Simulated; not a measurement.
# Which axis? Three views of BaSi₂

BaSi₂, orthorhombic, space group Pnma (No. 62), with a = 8.733 Å, b = 6.571 Å and c = 11.241 Å. The picture shows the structure after relaxing cell and atoms with LDA.

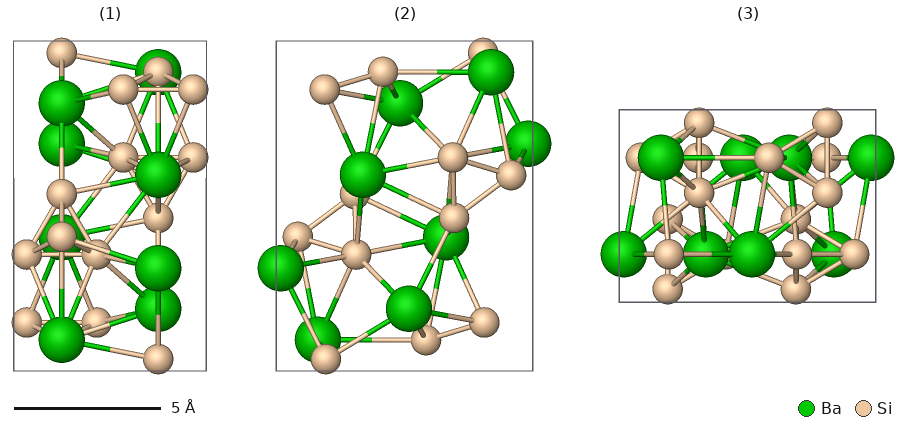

**Panel (1) looks down which axis?** Down a: its outline is spanned by b and c (6.57 by 11.24 Å), which the scale bar confirms.

**Panel (2) looks down which axis?** Down b: its outline is spanned by a and c (8.73 by 11.24 Å), which the scale bar confirms.

**Panel (3) looks down which axis?** Down c: its outline is spanned by a and b (8.73 by 6.57 Å), which the scale bar confirms.

The run (cell relaxation, LDA, BaSi2, 24 atoms, k-mesh 4×4×2, cutoff 420 eV) took 1.8 min on 8 threads of Arm Neoverse V1, shared host.
